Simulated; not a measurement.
# Atoms in BaBi₃

BaBi₃ in the cubic space group Pm3̄m; a = 5.165 Å. The picture shows the structure after relaxing cell and atoms with PBE.

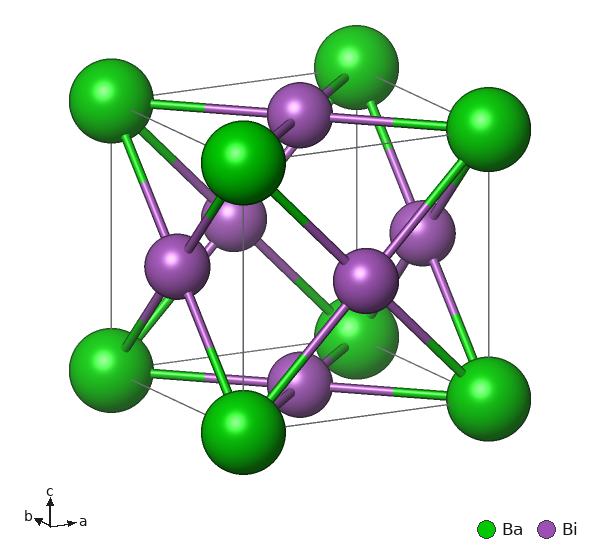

The picture shows more atoms than one cell owns: a corner is shared by eight cells, an edge by four and a face by two. That gives:

| element | place | drawn | share of each | atoms |
| --- | --- | --- | --- | --- |
| Ba | at a corner | 8 | 1/8 | 1 |
| Bi | on a face | 6 | 1/2 | 3 |

So the cell holds 1 Ba and 3 Bi, which is one formula unit of BaBi₃.

Its volume is 137.79 Å³ and the atoms in it weigh 764.27 u, so the density is 764.27 × 1.6605 / 137.79 = 9.21 g/cm³.

The run says nothing on whether this crystal structure is the stable one.

Run time: 37 s on 1 thread of Arm Neoverse V2, shared host (cell relaxation, PBE, BaBi3, 4 atoms, k-mesh 8×8×8, cutoff 420 eV).
